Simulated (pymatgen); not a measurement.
# MnF₃: powder lines when the lattice is scaled

MnF₃ in the monoclinic space group C2/c; a = 8.904 Å, b = 5.037 Å, c = 5.493 Å and β = 125.4°. Kinematic patterns for X-rays of 0.6887 Å, computed for this cell and for copies with all axes scaled by −2.0 % and +0.5 %.

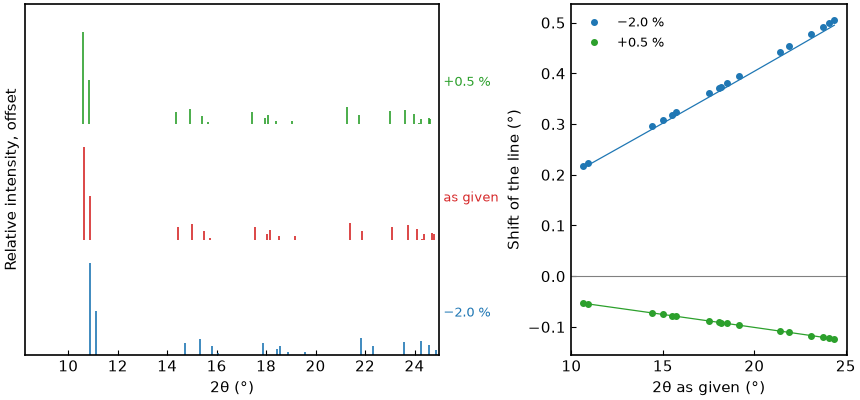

When every axis shrinks by 2.0 %, (111̄) at 10.65° moves by 0.22° and (422̄) at 24.37° by 0.50°. Differentiating Bragg's law gives Δ(2θ) = −2 tan θ · Δd/d (the curves on the right), so the same strain shifts lines at high angles most. That's why lattice constants are best taken from them.

What the underlying runs cost (pymatgen, X-ray powder pattern, MnF3): 3 runs, 1.2 s each, on 1 thread of Arm Neoverse V2, shared host.
